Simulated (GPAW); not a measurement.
# Bands by layer and vacuum level of monolayer PtTeSe, part 4 of 5

Aim: the bands that angle-resolved photoemission would see on monolayer PtTeSe, and the vacuum level. Spin–orbit coupling is left out of the bands unless a step names it.

GPAW 26.7.0; DFT, LDA, PAW datasets of GPAW, plane waves, scalar-relativistic.

So far, gap on the k-mesh (eV): step 3 (relaxing the atoms) 0.940.

## Step 5: Maps in the surface zone

Analysers record intensity over the zone at fixed energy, so the same weights are taken on a square grid of wave vectors.

run.py reads:

```python
import json
import numpy as np
from ase import Atoms
from ase.parallel import paropen
from gpaw import GPAW, PW, FermiDirac, Mixer, MixerDif, setup_paths

atoms = Atoms(['Te', 'Pt', 'Se'],
              cell=[[3.907667, 0.0, 0.0], [-1.953834, 3.384139, 0.0], [0.0, 0.0, 17.659005]],
              scaled_positions=[[1e-06, 2e-06, 0.57179], [0.333333, 0.666666, 0.496981], [0.666666, 0.333332, 0.427802]],
              pbc=(True, True, False))
params = dict(mode=PW(420),
              xc='LDA',
              kpts={'size': (12, 12, 1), 'gamma': True},
              occupations=FermiDirac(0.05),
              nbands=-8,
              maxiter=200,
              txt='gs.txt',
              mixer=Mixer(0.05, 8, 80),
              poissonsolver={'dipolelayer': 'xy'})
atoms.calc = calc = GPAW(**params)
atoms.get_potential_energy()
ef = calc.get_fermi_level()
nk, ns = len(calc.get_ibz_k_points()), calc.get_number_of_spins()
out = dict(free=atoms.get_potential_energy(force_consistent=True), ef=ef, nel=calc.get_number_of_electrons(), cell=atoms.cell[:], frac=atoms.get_scaled_positions(wrap=False),
           eig=[[calc.get_eigenvalues(k, s) for k in range(nk)] for s in range(ns)], forces=atoms.get_forces(apply_constraint=False))
out['v'] = calc.get_electrostatic_potential().mean(axis=(0, 1))
kpts = [[0.284165, -0.262014, 0.0], [0.343818, -0.29184, 0.0], [0.403471, -0.321667, 0.0], [0.463124, -0.351493, 0.0], ..., [0.0, 0.0, 0.0]]  # list cut here
bands = calc.fixed_density(kpts=kpts, symmetry='off', txt='bands.txt', convergence={'bands': -2})
out['band_e'] = [[bands.get_eigenvalues(k, s) for k in range(len(kpts))] for s in range(ns)]
bands.write('bands.gpw', mode='all')
with paropen('out.json', 'w') as f:
    json.dump(out, f, default=lambda a: a.tolist())
```

Run with:

```console
$ OMP_NUM_THREADS=1 mpirun -n 4 gpaw python run.py > run.log
```

Numbers of over 12 decimals in the logs are rounded to 6 here.

The log of the run:

```text
__  _  _
 | _ |_)|_||  |
 |__||  | ||/\| - 26.7.0

units:  Angstrom and eV
cores:  4
OpenMP: True

Versions:

Paths:

Git-hashes:

OMP_NUM_THREADS: 1

Environment variables:
  GPAW_CPUPY:          False
  GPAW_DEBUG:          False
  GPAW_MPI_BACKEND:    cgpaw
  GPAW_MPI_OPTIONS:    None
  GPAW_NO_C_EXTENSION: False
  GPAW_NO_GPU_MPI:     False
  GPAW_TRACE:          False
  GPAW_USE_GPUS:       False

Input parameters:
  mode=PW(ecut=420.0),
  kpts=MonkhorstPack(size=(12, 12, 1), gamma=True),
  maxiter=200,
  mixer=Pulay(name='pulay', nmaxold=8, beta=0.05, weight=80, sigma=0.015, g_ss=None),
  nbands=-8,
  occupations=Occupations(name='fermi-dirac', width=0.05, fixmagmom=False),
  poissonsolver=PoissonSolver(dipolelayer='xy'),
  xc=XC(name='LDA')

Diagonalizing LCAO Hamiltonian
Converting LCAO to pw mode

       TePt

             Se

Atoms  # Å, Bohr magnetons
|   | symbol |         x |        y |         z |    initial magnetic moments |
|---|--------|-----------|----------|-----------|-----------------------------|
| 0 |     Te | -0.000000 | 0.000007 | 10.097242 | ( 0.0000,  0.0000,  0.0000) |
| 1 |     Pt | -0.000000 | 2.256090 |  8.776190 | ( 0.0000,  0.0000,  0.0000) |
| 2 |     Se |  1.953833 | 1.128042 |  7.554558 | ( 0.0000,  0.0000,  0.0000) |

Unit cell  # Å
| periodic |         x |        y |         z |   lengths |     angles |
|----------|-----------|----------|-----------|-----------|------------|
|      yes |  3.907667 | 0.000000 |  0.000000 |  3.907667 |  90.000000 |
|      yes | -1.953834 | 3.384139 |  0.000000 |  3.907667 |  90.000000 |
|       no |  0.000000 | 0.000000 | 17.659005 | 17.659005 | 120.000006 |

Number of symmetries: 1
Symmetry operations  # r_c * U_cc + t_c -> r_c
|   | kind |            matrix            |
|---|------|------------------------------|
| 0 |  E   |  1, 0, 0,  0, 1, 0,  0, 0, 1 |

BZ-sampling:
  Number of BZ points: 144
  Number of IBZ points: 74

  Monkhorst-Pack size: [12, 12, 1]
  Monkhorst-Pack shift: [0.041667, 0.041667, 0.0]

K-points  # in reciprocal-cell coordinates
|     |                                coordinates |     weight |
|-----|--------------------------------------------|------------|
|   0 | ( -0.00000000,  -0.00000000,   0.00000000) | 0.00694444 |
|   1 | ( -0.00000000,   0.08333333,   0.00000000) | 0.01388889 |
|   2 | ( -0.00000000,   0.16666667,   0.00000000) | 0.01388889 |
|   3 | ( -0.00000000,   0.25000000,   0.00000000) | 0.01388889 |
|   4 | ( -0.00000000,   0.33333333,   0.00000000) | 0.01388889 |
|   5 | ( -0.00000000,   0.41666667,   0.00000000) | 0.01388889 |
|   6 | ( -0.00000000,   0.50000000,   0.00000000) | 0.00694444 |
|   7 | (  0.08333333,  -0.41666667,   0.00000000) | 0.01388889 |
|   8 | (  0.08333333,  -0.33333333,   0.00000000) | 0.01388889 |
|   9 | (  0.08333333,  -0.25000000,   0.00000000) | 0.01388889 |
| ... |                                            |            |
|  73 | (  0.50000000,   0.50000000,   0.00000000) | 0.00694444 |

Plane wave coefficients: 4643
Cutoff: 420.0 eV

Spin-components: 1 (collinear spins)
Bands:           22
Projectors:      16
Spin-degeneracy: 2
Datatype:        complex128

  Storage: CPU
  Wave functions: 120_940_864 bytes (30_235_216 per core)
  Projectors: 153_924_736 bytes (38_481_184 per core)

Parallelization:
  kpt:    4
  domain: 1
  band:   1

Density:
  Valence electrons: 28.0
  Components: 1
  Grid points: [20 20 84]
  Charge: 0.0  # |e|

Potential:
  Grid points: [20 20 84]

species:
  Te:
    name:    Tellurium
    Z:       52.0
    valence: 6
    core:    46
    charge:  0.0  # [|e|]
    file:    Te.LDA.gz
    compensation charges:
      type: gauss
      rc: 0.36  # [Å]
      lmax: 2
    cutoffs:
      filter: 2.09  # [Å]
      core: 3.17  # [Å]
    projectors
    | kind |    occ | energy [eV] | rcut [Å] |
    |------|--------|-------------|----------|
    |   5s |  2.000 |     -15.337 |    1.180 |
    |   5p |  4.000 |      -6.113 |    1.196 |
    |    s |        |      11.875 |    1.180 |
    |    p |        |      21.098 |    1.196 |
    |    d |        |       0.000 |    1.238 |

    Using partial waves for Te as LCAO basis

  Pt:
    name:    Platinum
    Z:       78.0
    valence: 16
    core:    62
    charge:  0.0  # [|e|]
    file:    Pt.LDA.gz
    compensation charges:
      type: gauss
      rc: 0.41  # [Å]
      lmax: 2
    cutoffs:
      filter: 2.26  # [Å]
      core: 2.26  # [Å]
    projectors
    | kind |    occ | energy [eV] | rcut [Å] |
    |------|--------|-------------|----------|
    |   6s |  1.000 |      -5.930 |    1.307 |
    |   5p |  6.000 |     -56.318 |    1.371 |
    |   6p |  0.000 |      -0.962 |    1.371 |
    |   5d |  9.000 |      -6.387 |    1.307 |
    |    s |        |      21.281 |    1.307 |
    |    d |        |      20.825 |    1.307 |

    Using partial waves for Pt as LCAO basis

  Se:
    name:    Selenium
    Z:       34.0
    valence: 6
    core:    28
    charge:  0.0  # [|e|]
    file:    Se.LDA.gz
    compensation charges:
      type: gauss
      rc: 0.27  # [Å]
      lmax: 2
    cutoffs:
      filter: 1.77  # [Å]
      core: 2.67  # [Å]
    projectors
    | kind |    occ | energy [eV] | rcut [Å] |
    |------|--------|-------------|----------|
    |   4s |  2.000 |     -17.472 |    0.847 |
    |   4p |  4.000 |      -6.656 |    1.005 |
    |    s |        |       9.739 |    0.847 |
    |    p |        |      20.555 |    1.005 |
    |    d |        |       0.000 |    0.847 |

    Using partial waves for Se as LCAO basis

Reference energy: -750751.418653  # eV

eigensolver:
  PPCG
  Converge bands: occupied
  niter=2

density mixing:
  Pulay-Mixer
  Linear mixing parameters: 0.05
  Old densities: 8
  Fourier metric: weight=80, sigma=0.015

occupation numbers:
  Fermi-Dirac:
    width: 0.0500  # eV

<gpaw.new.pw.poisson.DipoleLayerPWPoissonSolver object at 0x6b9c202c290>
xc functional:
  name: None

Initialization done in: 1.613 s

convergence criteria:
- Maximum [total energy] change in last 3 cyles: 0.0005 eV / valence electron
- Maximum integral of absolute [dens]ity change: 0.0001 electrons / valence electron
- Maximum integral of absolute [eigenst]ate change: 4e-08 eV^2 / valence electron
maximum number of iterations: 200

SCF iterations
|iter     |     time |      energy | eigst |  dens |
|---------|----------|-------------|-------|-------|
|iter:   1|       0s |  -17.613200 | +0.20 |       |
|iter:   2|       1s |  -17.327823 | -1.42 | -1.10 |
|iter:   3|       1s |  -16.886847 | -1.45 | -1.16 |
|iter:   4|       2s |  -16.842040 | -1.97 | -1.38 |
|iter:   5|       3s |  -16.818657 | -3.30 | -1.49 |
|iter:   6|       4s |  -16.721375 | -2.59 | -1.52 |
|iter:   7|       4s |  -16.718361 | -3.67 | -2.07 |
|iter:   8|       5s |  -16.710660c| -3.38 | -2.11 |
|iter:   9|       6s |  -16.710502c| -4.38 | -2.66 |
|iter:  10|       7s |  -16.710156c| -4.39 | -2.74 |
|iter:  11|       7s |  -16.710147c| -5.31 | -3.33 |
|iter:  12|       8s |  -16.710153c| -5.78 | -3.48 |
|iter:  13|       9s |  -16.710154c| -6.12 | -3.84 |
|iter:  14|      10s |  -16.710154c| -6.91 | -4.45c|
|iter:  15|      10s |  -16.710155c| -6.97 | -4.43c|
|iter:  16|      11s |  -16.710155c| -7.55c| -4.97c|

Converged in 16 steps
SCF loop duration: 11.679 s (0.730 s/step)
Energy contributions relative to reference atoms: (reference = -750751.418653)

Energy contributions:
  Kinetic:           3.348878
  Coulomb:          -5.452464
  Zero:             -0.549764
  External:          0.000000
  Xc:              -14.056799
  Entropy:          -0.000013
  Spinorbit:         0.000000
  ----------------------------
  Free energy:     -16.710161
  Extrapolated:    -16.710155

dipole moment: (-8.498023, -14.433252, 0.054030)  # |e|*Ang

Fermi level: -1.260
Eigenvalues  # (at kpt = [-0.000, -0.000, 0.000])
| band index |      eig [eV] | occ [0-2] |
|------------|---------------|-----------|
|          0 |       -54.818 |     2.000 |
|        ... |               |           |
|          6 |        -7.132 |     2.000 |
|          7 |        -6.804 |     2.000 |
|          8 |        -4.972 |     2.000 |
|          9 |        -4.971 |     2.000 |
|         10 |        -3.278 |     2.000 |
|         11 |        -2.303 |     2.000 |
|         12 |        -1.921 |     2.000 |
|         13 |        -1.921 |     2.000 |
|         14 |         0.943 |     0.000 |
|         15 |         0.943 |     0.000 |
|         16 |         2.092 |     0.000 |
|         17 |         3.120 |     0.000 |
|         18 |         3.397 |     0.000 |
|         19 |         3.877 |     0.000 |
|         20 |         4.900 |     0.000 |
|         21 |         5.297 |     0.000 |

Gap: 0.940 eV
Transition (v -> c):
  (s=0, k=25, n=13, [0.17, 0.08, 0.00]) -> (s=0, k=33, n=14, [0.25, -0.25, 0.00])
Direct/indirect transitions are different
Direct gap: 1.082 eV
Transition at: (s=0, k=36, n=13, [0.25, -0.00, 0.00])
vacuum-level: 3.726  # V
Workfunctions: 4.614, 5.356 eV (top, bottom)

Forces  # eV/Ang
|        x |        y |        z |
|----------|----------|----------|
|  0.00000 |  0.00001 | -0.01154 |  # Te   0
| -0.00000 | -0.00002 |  0.00150 |  # Pt   1
| -0.00000 |  0.00001 |  0.00997 |  # Se   2

Force computation time: 0.066  # s

timing:  # [seconds]
  Total:  34.932  # ━━━━━━━━━━━━━━━━━━━━━━━━━━━━━━━━━━━━━━━━━━━━━━━━━━━━━━━━━
  Init:    1.374  # ━━
  SCF:    11.679  # ━━━━━━━━━━━━━━━━━━━
  Forces:  0.066  #

Max RSS: 402.758  # MiB
```

Wall time 36 s (4 MPI ranks of AMD EPYC 9R45, shared host).

This step gave:

| Quantity | Value |
| --- | --- |
| ionisation potential, upper face | 5.104 eV |
| upper vacuum level less the lowest empty level (Kohn–Sham affinity) | 4.164 eV |
| ionisation potential, lower face | 5.846 eV |

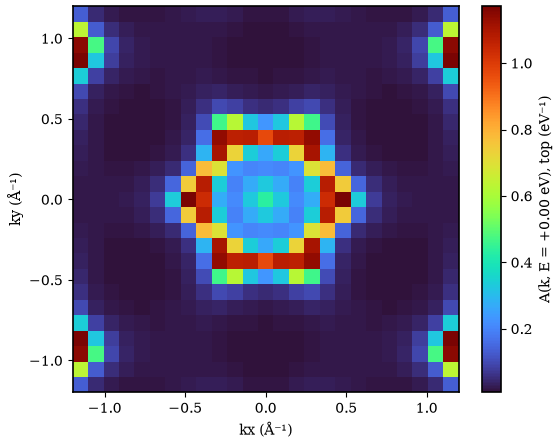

A(k, E = +0.00 eV), top over kx and ky. Zero: valence-band maximum; centre [0, 0, 0]; axes [1, 0, 0], [0, 1, 0].

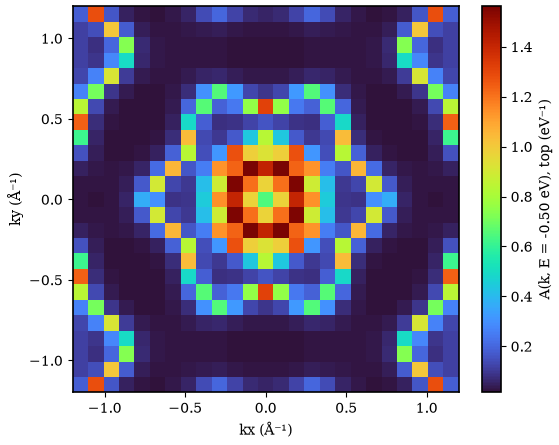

A(k, E = -0.50 eV), top over kx and ky. Zero: valence-band maximum; centre [0, 0, 0]; axes [1, 0, 0], [0, 1, 0].

In the map at +0.00 eV the intensity peaks 0.48 Å⁻¹ from the map's centre (the map runs past the first zone), and 11 % of the points pass 30 % of that peak; the grid step of 0.10 Å⁻¹ is coarse against sharp contours.

(Continued in part 5 of 5.)

[Logs are printed without paths, hosts, clocks, repeated set-up lines and the standing remarks that a program may print on its own settings, such as how far it seeks lower states.]

[Hosts, paths, dates, database ids (printed as entryN), source tags and the programs' standing remarks are cut or masked in the printed files.]

[Maps of the electrostatic potential energy from the unnamed code leave out the sawtooth potential of an applied field or a dipole correction, so their vacuum need not be flat; work functions include it.]
